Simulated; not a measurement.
**C₈H₁₂Si: single points with varied inputs**

How do the results and run time of C₈H₁₂Si respond when the settings are drawn wide?

Computed with an electronic-structure code, Gaussian basis. Level: the settings change from run to run.

5 further runs of the same task are left out: 3 for a known fault of the program, 2 that didn't finish.

**1. The geometry**

The geometry comes from an earlier relaxation with PBE0-D4 in a triple-zeta def2 set; it is a stationary point, not always the lowest conformer.

SMILES `C=C[Si](C=C)(C=C)C=C`, 21 atoms, charge 0, spin multiplicity 1.

Atoms are counted from 1 here; the program's logs count them from 0.

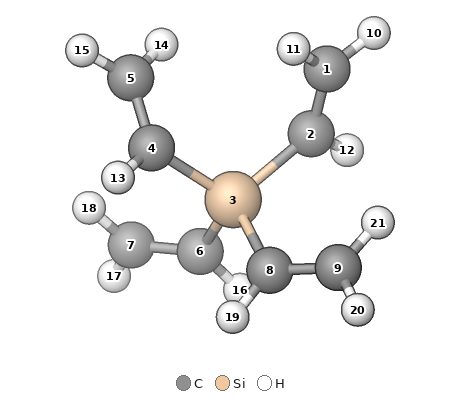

The structure; carbon grey, silicon light orange, hydrogen white; atoms are numbered from 1 in the order of the file.

**2. PBE-QIDH/6-31++G****

This run has density fitting with def2-universal-jkfit, finite nuclei, a point charge of 1.00 e beside it.

in.yaml reads:

```yaml
crystal:
  periodic: [false, false, false]
  atoms:
    - {symbol: C, position_ang: [-2.290319, 0.634740, 1.034139]}
    - {symbol: C, position_ang: [-1.600312, 0.583347, -0.102246]}
    - {symbol: Si, position_ang: [0.204457, 0.123193, -0.235548]}
    - {symbol: C, position_ang: [0.714080, -1.070616, 1.106879]}
    - {symbol: C, position_ang: [-0.080905, -1.990438, 1.647439]}
    - {symbol: C, position_ang: [0.513738, -0.655677, -1.904369]}
    - {symbol: C, position_ang: [0.896642, -1.916888, -2.083282]}
    - {symbol: C, position_ang: [1.244853, 1.668569, -0.106824]}
    - {symbol: C, position_ang: [0.763274, 2.872310, 0.190521]}
    - {symbol: H, position_ang: [-3.336872, 0.927137, 1.062598]}
    - {symbol: H, position_ang: [-1.838109, 0.383608, 1.989457]}
    - {symbol: H, position_ang: [-2.122594, 0.847769, -1.021746]}
    - {symbol: H, position_ang: [1.743926, -1.023425, 1.460705]}
    - {symbol: H, position_ang: [-1.119771, -2.096359, 1.347526]}
    - {symbol: H, position_ang: [0.267448, -2.677203, 2.414643]}
    - {symbol: H, position_ang: [0.375570, -0.034997, -2.790506]}
    - {symbol: H, position_ang: [1.067053, -2.336729, -3.071248]}
    - {symbol: H, position_ang: [1.052526, -2.586558, -1.241990]}
    - {symbol: H, position_ang: [2.316157, 1.580048, -0.291276]}
    - {symbol: H, position_ang: [1.399081, 3.751307, 0.257522]}
    - {symbol: H, position_ang: [-0.294523, 3.027364, 0.384509]}
basis:
  gaussian: {orbitals: "6-31++G**", fitting: {mean_field: def2-universal-jkfit}, nuclear_model: gaussian, point_charges: [{charge: 1.00, position_ang: [5.389, -0.321, -0.106]}]}
hamiltonian: {xc: {name: PBE-QIDH}}
output: {forces: true}
```

Run with:

```sh
> dft run in.yaml --threads 2 --pin off --events-out ev --progress --plain --max-ram 32768MiB --backend cpu
```

The log of the run, cut to the lines that bear on the results:

```text
Functional definition: PBE-QIDH
  name "PBE-QIDH"
  cite "Brémond, Sancho-García, Pérez-Jiménez & Adamo, J. Chem. Phys. 141, 031101 (2014) doi:10.1063/1.4890314"
  cite "Perdew, Burke & Ernzerhof, Phys. Rev. Lett. 77, 3865 (1996) doi:10.1103/PhysRevLett.77.3865"
[...]
944 factors; integrals over basis functions are off by at most 2.0e-1 eV
[...]
mean field -16335.64576621 eV, -600.3239092098 hartree, gradient 4.8e-6 eV, S^2 0.000000; 0 other end points of the search recorded, 0 dependent functions left out
13 core orbitals not correlated: weight in the atoms' cores, before any rotation towards them, 1.000 or more for the frozen orbitals, at most 0.000 for the correlated occupied ones
reference -16335.64580713 eV, -600.3239107137 hartree; 24, 24 occupied and 210, 210 virtual orbitals, 944 factors
second order -36.43323868 eV of doubles, -0.00000000 eV of singles
[...]
Total energy: -16347.79022003 eV, -600.7702096558 hartree
Atom 0 at    -2.290319     0.634740     1.034139 Å, force    -0.295947     0.013079     0.509702 eV/Å
Atom 1 at    -1.600312     0.583347    -0.102246 Å, force     0.207235     0.031217    -0.495841 eV/Å
Atom 2 at     0.204457     0.123193    -0.235548 Å, force    -0.462653     0.017504     0.010712 eV/Å
Atom 3 at     0.714080    -1.070616     1.106879 Å, force     0.369598     0.305645    -0.248709 eV/Å
Atom 4 at    -0.080905    -1.990438     1.647439 Å, force    -0.280116    -0.442551     0.279052 eV/Å
Atom 5 at     0.513738    -0.655677    -1.904369 Å, force     0.030219     0.576414    -0.064413 eV/Å
Atom 6 at     0.896642    -1.916888    -2.083282 Å, force     0.330506    -0.592956    -0.135565 eV/Å
Atom 7 at     1.244853     1.668569    -0.106824 Å, force     0.191177    -0.457203    -0.034292 eV/Å
Atom 8 at     0.763274     2.872310     0.190521 Å, force    -0.082937     0.562274     0.139230 eV/Å
Atom 9 at    -3.336872     0.927137     1.062598 Å, force     0.160457    -0.047125    -0.009895 eV/Å
Atom 10 at    -1.838109     0.383608     1.989457 Å, force    -0.075928     0.040404    -0.102552 eV/Å
Atom 11 at    -2.122594     0.847769    -1.021746 Å, force     0.063918    -0.043315     0.111091 eV/Å
Atom 12 at     1.743926    -1.023425     1.460705 Å, force    -0.055254    -0.043216     0.102974 eV/Å
Atom 13 at    -1.119771    -2.096359     1.347526 Å, force     0.154115     0.031555     0.041025 eV/Å
Atom 14 at     0.267448    -2.677203     2.414643 Å, force    -0.069376     0.092159    -0.099700 eV/Å
Atom 15 at     0.375570    -0.034997    -2.790506 Å, force    -0.015395    -0.097848     0.087023 eV/Å
Atom 16 at     1.067053    -2.336729    -3.071248 Å, force    -0.077716     0.029537     0.123990 eV/Å
Atom 17 at     1.052526    -2.586558    -1.241990 Å, force    -0.074324     0.042554    -0.094328 eV/Å
Atom 18 at     2.316157     1.580048    -0.291276 Å, force     0.037485     0.123421    -0.032553 eV/Å
Atom 19 at     1.399081     3.751307     0.257522 Å, force    -0.111622    -0.101098    -0.009807 eV/Å
Atom 20 at    -0.294523     3.027364     0.384509 Å, force     0.161026    -0.041735    -0.048792 eV/Å
Dipole moment:    -0.524374     0.023869     0.090213 e Å
```

It took 28 s on 2 threads of AMD EPYC 7R13, shared host.

Largest force 0.692 eV/Å, dipole 2.56 D.

**3. RPA/def2-mTZVP**

Set apart from the defaults: charge -1, multiplicity 2, relativity set to scalar, high accuracy, the search for lower states set to off.

in.yaml, as its differences from that of step 2:

```diff
@@ -25,4 +25,8 @@
 basis:
-  gaussian: {orbitals: "6-31++G**", fitting: {mean_field: def2-universal-jkfit}, nuclear_model: gaussian, point_charges: [{charge: 1.00, position_ang: [5.389, -0.321, -0.106]}]}
-hamiltonian: {xc: {name: PBE-QIDH}}
-output: {forces: true}
+  gaussian: {orbitals: def2-mTZVP}
+total_charge: -1
+magnetization: {spin_polarized: true, initial_magnetization: 1}
+hamiltonian: {xc: {name: HF}, pseudopotentials: {relativity: scalar}}
+correlation: {method: rpa}
+accuracy: high
+scf: {lower_state_search: off}
```

Launched as before.

The log of the run, cut to the lines that bear on the results:

```text
Functional definition: HF
  name "HF"
  cite "Fock, Z. Phys. 61, 126 (1930) doi:10.1007/BF01340294"
  parent pbe
[...]
4540 factors; integrals over basis functions are off by at most 2.7e-8 eV
[...]
mean field -16311.55076260 eV, -599.4384341592 hartree, gradient 3.0e-8 eV, S^2 0.842421; 0 other end points of the search recorded, 0 dependent functions left out
13 core orbitals not correlated: weight in the atoms' cores, before any rotation towards them, 1.000 or more for the frozen orbitals, at most 0.000 for the correlated occupied ones
reference -16311.55076260 eV, -599.4384341592 hartree; 25, 24 occupied and 172, 173 virtual orbitals, 4540 factors
Total energy: -16347.29336534 eV, -600.7519505830 hartree
Relativity: scalar
Checks for a lower state left out: stability, starts, cluster_reference, orbital_swaps, neighbouring_geometries, increment
```

Run time: 64 s. Hardware: 2 threads of AMD EPYC 7R13, shared host; peak memory 2.2 GiB.

⟨S²⟩ 0.842.

**4. B97M-V/cc-pVTZ-DK**

Set apart from the defaults: multiplicity 3, a grid of angular degree 23.

in.yaml, as its differences from that of step 3:

```diff
@@ -25,8 +25,5 @@
 basis:
-  gaussian: {orbitals: def2-mTZVP}
-total_charge: -1
-magnetization: {spin_polarized: true, initial_magnetization: 1}
-hamiltonian: {xc: {name: HF}, pseudopotentials: {relativity: scalar}}
-correlation: {method: rpa}
-accuracy: high
-scf: {lower_state_search: off}
+  gaussian: {orbitals: cc-pVTZ-DK, final_grid: {core_spheres: 8, valence_spheres: 7, degree: 23}}
+magnetization: {spin_polarized: true, initial_magnetization: 2}
+hamiltonian: {xc: {name: B97M-V}}
+output: {forces: true}
```

Run with:

```sh
> dft run in.yaml --threads 2 --pin off --events-out ev --progress --plain --max-ram 32768MiB --backend cuda --devices 0, --max-vram 18GiB
```

The log of the run, cut to the lines that bear on the results:

```text
Functional definition: B97M-V
  name "B97M-V"
  cite "Mardirossian & Head-Gordon, J. Chem. Phys. 142, 074111 (2015) doi:10.1063/1.4907719"
  cite "Becke, J. Chem. Phys. 107, 8554 (1997) doi:10.1063/1.475007"
  cite "Vydrov & Van Voorhis, J. Chem. Phys. 133, 244103 (2010) doi:10.1063/1.3521275"
  # Of w^i u^j: cxij and so on, Table III.
[...]
  gx(w, u) = cx00 + cx01*u + cx02*u^2 + (cx10 + cx11*u)*w
  gss(w, u) = css00 + css02*u^2 + css10*w + (css32*w^3 + css42*w^4)*u^2
  gos(w, u) = cos00 + cos01*u + cos03*u^3 + cos10*w + cos32*w^3*u^2
[...]
      + integral(e_c_pw_mod_opposite_spin*gos(b97_w_opposite, b97_u_opposite)) + vv10(b, c)
2309 factors; their error is unknown
[...]
mean field -16384.26071507 eV, -602.1104756282 hartree, gradient 1.5e-5 eV, S^2 2.009110; 8 other end points of the search recorded, 0 dependent functions left out
[...]
Atom 11 at    -2.122594     0.847769    -1.021746 Å, force     0.047706    -0.062166     0.154532 eV/Å
Atom 12 at     1.743926    -1.023425     1.460705 Å, force    -0.247805     0.143235    -0.168728 eV/Å
Atom 13 at    -1.119771    -2.096359     1.347526 Å, force     0.302210    -0.098259     0.159107 eV/Å
Atom 14 at     0.267448    -2.677203     2.414643 Å, force    -0.251180     0.116081    -0.223862 eV/Å
Atom 15 at     0.375570    -0.034997    -2.790506 Å, force     0.008159    -0.091018     0.107298 eV/Å
Atom 16 at     1.067053    -2.336729    -3.071248 Å, force    -0.014291     0.043557     0.225049 eV/Å
Atom 17 at     1.052526    -2.586558    -1.241990 Å, force    -0.005937     0.110171    -0.196951 eV/Å
Atom 18 at     2.316157     1.580048    -0.291276 Å, force    -0.183349    -0.000007     0.037896 eV/Å
Atom 19 at     1.399081     3.751307     0.257522 Å, force    -0.157282    -0.158767    -0.008318 eV/Å
Atom 20 at    -0.294523     3.027364     0.384509 Å, force     0.235359     0.000849    -0.033245 eV/Å
Dipole moment:    -0.005434    -0.030108     0.035947 e Å
```

It took 46 s on 1 × H100 (card shared with other runs) with 2 threads of AMD EPYC 7R13, shared host.

Largest force 9.479 eV/Å, dipole 0.23 D, ⟨S²⟩ 2.009.

**5. B97/ANO-RCC-VTZP**

This run has coordinates scaled by 1.25, high accuracy, the search for lower states set to light.

in.yaml reads:

```yaml
crystal:
  periodic: [false, false, false]
  atoms:
    - {symbol: C, position_ang: [-2.862899, 0.793425, 1.292674]}
    - {symbol: C, position_ang: [-2.000390, 0.729184, -0.127808]}
    - {symbol: Si, position_ang: [0.255572, 0.153991, -0.294435]}
    - {symbol: C, position_ang: [0.892600, -1.338270, 1.383598]}
    - {symbol: C, position_ang: [-0.101131, -2.488047, 2.059299]}
    - {symbol: C, position_ang: [0.642172, -0.819596, -2.380462]}
    - {symbol: C, position_ang: [1.120802, -2.396110, -2.604102]}
    - {symbol: C, position_ang: [1.556066, 2.085711, -0.133530]}
    - {symbol: C, position_ang: [0.954092, 3.590388, 0.238151]}
    - {symbol: H, position_ang: [-4.171090, 1.158921, 1.328247]}
    - {symbol: H, position_ang: [-2.297637, 0.479510, 2.486821]}
    - {symbol: H, position_ang: [-2.653242, 1.059711, -1.277183]}
    - {symbol: H, position_ang: [2.179907, -1.279282, 1.825881]}
    - {symbol: H, position_ang: [-1.399714, -2.620449, 1.684407]}
    - {symbol: H, position_ang: [0.334310, -3.346503, 3.018304]}
    - {symbol: H, position_ang: [0.469463, -0.043747, -3.488133]}
    - {symbol: H, position_ang: [1.333816, -2.920911, -3.839060]}
    - {symbol: H, position_ang: [1.315657, -3.233198, -1.552488]}
    - {symbol: H, position_ang: [2.895197, 1.975060, -0.364095]}
    - {symbol: H, position_ang: [1.748851, 4.689134, 0.321903]}
    - {symbol: H, position_ang: [-0.368154, 3.784205, 0.480636]}
basis:
  gaussian: {orbitals: ANO-RCC-VTZP}
hamiltonian: {xc: {name: B97}}
accuracy: high
scf: {lower_state_search: light}
output: {forces: true}
```

Same command.

The log of the run, cut to the lines that bear on the results:

```text
Functional definition: B97
  name "B97"
  cite "Becke, J. Chem. Phys. 107, 8554 (1997) doi:10.1063/1.475007"
[...]
      + integral(e_c_pw_opposite_spin*poly(b97_u_opposite, cos0, cos1, cos2))
8758 factors; integrals over basis functions are off by at most 3.4e-9 eV
[...]
mean field -16365.44502733 eV, -601.4190118573 hartree, gradient 4.4e-8 eV, S^2 0.000000; 0 other end points of the search recorded, 0 dependent functions left out
[...]
reference -16365.44503450 eV, -601.4190121206 hartree; 37, 37 occupied and 405, 405 virtual orbitals, 8758 factors
Total energy: -16365.44503450 eV, -601.4190121206 hartree
Relativity: scalar
Atom 0 at    -2.862899     0.793425     1.292674 Å, force     1.786646    -0.165663    -2.620170 eV/Å
Atom 1 at    -2.000390     0.729184    -0.127808 Å, force    -3.271689     0.604243     2.927104 eV/Å
[...]
Atom 11 at    -2.653242     1.059711    -1.277183 Å, force     2.093566    -1.082641     3.843347 eV/Å
Atom 12 at     2.179907    -1.279282     1.825881 Å, force    -4.274303    -0.252360    -1.413199 eV/Å
Atom 13 at    -1.399714    -2.620449     1.684407 Å, force     4.502310     0.585013     1.189687 eV/Å
Atom 14 at     0.334310    -3.346503     3.018304 Å, force    -1.329055     3.007878    -3.267813 eV/Å
Atom 15 at     0.469463    -0.043747    -3.488133 Å, force     0.601053    -2.623730     3.612870 eV/Å
Atom 16 at     1.333816    -2.920911    -3.839060 Å, force    -0.766912     1.948118     4.141603 eV/Å
Atom 17 at     1.315657    -3.233198    -1.552488 Å, force    -0.717324     3.012999    -3.526492 eV/Å
Atom 18 at     2.895197     1.975060    -0.364095 Å, force    -4.417754     0.446939     0.765355 eV/Å
Atom 19 at     1.748851     4.689134     0.321903 Å, force    -2.571274    -3.849099    -0.329497 eV/Å
Atom 20 at    -0.368154     3.784205     0.480636 Å, force     4.538346    -0.832329    -0.860347 eV/Å
Dipole moment:    -0.040962    -0.024088     0.047713 e Å
```

Run time: 2.2 min. Hardware: 1 × H100 (card shared with other runs) with 2 threads of AMD EPYC 7R13, shared host; peak host memory 3.1 GiB.

Largest force 4.694 eV/Å, dipole 0.32 D.

**6. r2SCANh/STO-3G**

Set apart from the defaults: charge +1, multiplicity 2, atoms shaken by 0.08 Å, high accuracy.

in.yaml reads:

```yaml
crystal:
  periodic: [false, false, false]
  atoms:
    - {symbol: C, position_ang: [-2.341337, 0.591591, 1.145925]}
    - {symbol: C, position_ang: [-1.388490, 0.474231, 0.006810]}
    - {symbol: Si, position_ang: [0.118860, 0.169128, -0.192842]}
    - {symbol: C, position_ang: [0.675519, -1.059829, 1.062906]}
    - {symbol: C, position_ang: [-0.070116, -1.993610, 1.740099]}
    - {symbol: C, position_ang: [0.468550, -0.704554, -1.902273]}
    - {symbol: C, position_ang: [0.782695, -1.770516, -2.103266]}
    - {symbol: C, position_ang: [1.249167, 1.594130, -0.075366]}
    - {symbol: C, position_ang: [0.806228, 2.889223, 0.167471]}
    - {symbol: H, position_ang: [-3.379666, 1.067351, 1.076844]}
    - {symbol: H, position_ang: [-1.821120, 0.381445, 2.101247]}
    - {symbol: H, position_ang: [-2.033820, 0.952310, -1.102154]}
    - {symbol: H, position_ang: [1.894981, -1.046308, 1.522363]}
    - {symbol: H, position_ang: [-1.249682, -2.196803, 1.289942]}
    - {symbol: H, position_ang: [0.263034, -2.669157, 2.478023]}
    - {symbol: H, position_ang: [0.429654, -0.011151, -2.767006]}
    - {symbol: H, position_ang: [1.010919, -2.332923, -3.091599]}
    - {symbol: H, position_ang: [1.134114, -2.560970, -1.228637]}
    - {symbol: H, position_ang: [2.318810, 1.593563, -0.375411]}
    - {symbol: H, position_ang: [1.486410, 3.678867, 0.363666]}
    - {symbol: H, position_ang: [-0.332886, 3.168839, 0.393243]}
basis:
  gaussian: {orbitals: STO-3G}
total_charge: 1
magnetization: {spin_polarized: true, initial_magnetization: 1}
hamiltonian: {xc: {name: r2SCANh}}
accuracy: high
output: {forces: true}
```

Run with:

```sh
> dft run in.yaml --threads 2 --pin off --events-out ev --progress --plain --max-ram 32768MiB --backend cpu
```

The log of the run, cut to the lines that bear on the results:

```text
Functional definition: r2SCANh
  name "r2SCANh"
  cite "Bursch, Neugebauer, Ehlert & Grimme, J. Chem. Phys. 156, 134105 (2022) doi:10.1063/5.0086040"
  cite "Furness, Kaplan, Ning, Perdew & Sun, J. Phys. Chem. Lett. 11, 8208 (2020) doi:10.1021/acs.jpclett.0c02405"
  cite "Furness, Kaplan, Ning, Perdew & Sun, J. Phys. Chem. Lett. 11, 9248 (2020) doi:10.1021/acs.jpclett.0c03077"
  parent r2scan
[...]
1430 factors; integrals over basis functions are off by at most 5.2e-9 eV
[...]
mean field -16152.66771249 eV, -593.5995897624 hartree, gradient 6.6e-8 eV, S^2 0.786846; 6 other end points of the search recorded, 0 dependent functions left out
[...]
reference -16152.66771412 eV, -593.5995898224 hartree; 37, 36 occupied and 24, 25 virtual orbitals, 1430 factors
Total energy: -16152.66771412 eV, -593.5995898224 hartree
[...]
Atom 11 at    -2.033820     0.952310    -1.102154 Å, force     2.693212    -1.967756     4.363147 eV/Å
Atom 12 at     1.894981    -1.046308     1.522363 Å, force    -4.442711     0.244493    -2.141745 eV/Å
Atom 13 at    -1.249682    -2.196803     1.289942 Å, force     4.157563     0.586742     1.974395 eV/Å
Atom 14 at     0.263034    -2.669157     2.478023 Å, force     0.744271    -1.095167     1.671015 eV/Å
Atom 15 at     0.429654    -0.011151    -2.767006 Å, force    -0.651185     0.490680     0.596147 eV/Å
Atom 16 at     1.010919    -2.332923    -3.091599 Å, force    -0.624687     1.399955     1.266445 eV/Å
Atom 17 at     1.134114    -2.560970    -1.228637 Å, force    -1.435283     2.079493    -2.413503 eV/Å
Atom 18 at     2.318810     1.593563    -0.375411 Å, force    -0.397176    -0.872370     0.259183 eV/Å
Atom 19 at     1.486410     3.678867     0.363666 Å, force     1.315771     1.388264     0.043214 eV/Å
Atom 20 at    -0.332886     3.168839     0.393243 Å, force     2.926753    -0.844012    -0.721357 eV/Å
Dipole moment:    -0.168031     0.145909    -0.002191 e Å
```

Run time: 35 s. Hardware: 2 threads of AMD EPYC 7R13, shared host.

Largest force 28.524 eV/Å, ⟨S²⟩ 0.787.

**7. rPW86-PBE/6-31G**

Set apart from the defaults: charge +1, multiplicity 2, restricted open-shell orbitals, atoms shaken by 0.03 Å, density fitting with cc-pVTZ-jkfit, D4 dispersion.

in.yaml reads:

```yaml
crystal:
  periodic: [false, false, false]
  atoms:
    - {symbol: C, position_ang: [-2.288751, 0.634322, 1.054513]}
    - {symbol: C, position_ang: [-1.579990, 0.534852, -0.073963]}
    - {symbol: Si, position_ang: [0.184539, 0.072258, -0.197896]}
    - {symbol: C, position_ang: [0.761402, -1.138448, 1.154641]}
    - {symbol: C, position_ang: [-0.066885, -1.980445, 1.669597]}
    - {symbol: C, position_ang: [0.489287, -0.654375, -1.904123]}
    - {symbol: C, position_ang: [0.914150, -1.914252, -2.107212]}
    - {symbol: C, position_ang: [1.206531, 1.658675, -0.047192]}
    - {symbol: C, position_ang: [0.763776, 2.930755, 0.159717]}
    - {symbol: H, position_ang: [-3.350548, 0.978141, 1.026141]}
    - {symbol: H, position_ang: [-1.816729, 0.416234, 1.979407]}
    - {symbol: H, position_ang: [-2.142291, 0.794833, -1.002143]}
    - {symbol: H, position_ang: [1.752590, -1.016555, 1.488208]}
    - {symbol: H, position_ang: [-1.121059, -2.098490, 1.409119]}
    - {symbol: H, position_ang: [0.251464, -2.675186, 2.382412]}
    - {symbol: H, position_ang: [0.366204, -0.029589, -2.746675]}
    - {symbol: H, position_ang: [1.056761, -2.278444, -3.062157]}
    - {symbol: H, position_ang: [1.045261, -2.589397, -1.236568]}
    - {symbol: H, position_ang: [2.321520, 1.589557, -0.328262]}
    - {symbol: H, position_ang: [1.416970, 3.759239, 0.247565]}
    - {symbol: H, position_ang: [-0.285085, 3.029326, 0.377760]}
basis:
  gaussian: {orbitals: 6-31G, fitting: {mean_field: cc-pVTZ-jkfit}}
total_charge: 1
magnetization: {spin_polarized: false, initial_magnetization: 1}
hamiltonian: {xc: {name: rPW86-PBE}, dispersion: d4}
output: {forces: true}
```

The command is unchanged.

The log of the run, cut to the lines that bear on the results:

```text
Functional definition: rPW86-PBE
  name "rPW86-PBE"
  cite "Murray, Lee & Langreth, J. Chem. Theory Comput. 5, 2754 (2009) doi:10.1021/ct900365q"
  cite "Perdew, Burke & Ernzerhof, Phys. Rev. Lett. 77, 3865 (1996) doi:10.1103/PhysRevLett.77.3865"
  parent pbe
[...]
1113 factors; integrals over basis functions are off by at most 2.1e-3 eV
[...]
mean field -16382.72510211 eV, -602.0540428925 hartree, gradient 6.0e-6 eV, S^2 0.750000; 10 other end points of the search recorded, 0 dependent functions left out
[...]
reference -16382.72521635 eV, -602.0540470907 hartree; 37, 36 occupied and 72, 73 virtual orbitals, 1113 factors
Total energy: -16383.36134612 eV, -602.0774244286 hartree
Atom 0 at    -2.288751     0.634322     1.054513 Å, force    -1.340023     0.543183     0.025053 eV/Å
Atom 1 at    -1.579990     0.534852    -0.073963 Å, force    -1.675575     0.511178    -1.404832 eV/Å
[...]
Atom 11 at    -2.142291     0.794833    -1.002143 Å, force     0.587030    -0.412149     0.198602 eV/Å
Atom 12 at     1.752590    -1.016555     1.488208 Å, force     1.471238     0.134350     0.488158 eV/Å
Atom 13 at    -1.121059    -2.098490     1.409119 Å, force    -0.037697     0.201063    -0.086774 eV/Å
Atom 14 at     0.251464    -2.675186     2.382412 Å, force     0.637565    -1.401060     1.373679 eV/Å
Atom 15 at     0.366204    -0.029589    -2.746675 Å, force    -0.189055     0.992567    -1.141527 eV/Å
Atom 16 at     1.056761    -2.278444    -3.062157 Å, force     0.416386    -1.125505    -2.164537 eV/Å
Atom 17 at     1.045261    -2.589397    -1.236568 Å, force     0.190156     0.127137    -0.599008 eV/Å
Atom 18 at     2.321520     1.589557    -0.328262 Å, force    -1.314527    -0.214711     0.584498 eV/Å
Atom 19 at     1.416970     3.759239     0.247565 Å, force     0.597529     1.064627    -0.104445 eV/Å
Atom 20 at    -0.285085     3.029326     0.377760 Å, force    -0.642911     0.671457     0.040486 eV/Å
Dipole moment:     0.091448     0.108922    -0.068847 e Å
```

It took 60 s on 2 threads of AMD EPYC 7R13, shared host.

Largest force 3.450 eV/Å.

(Part 1 of 2 ends here.)
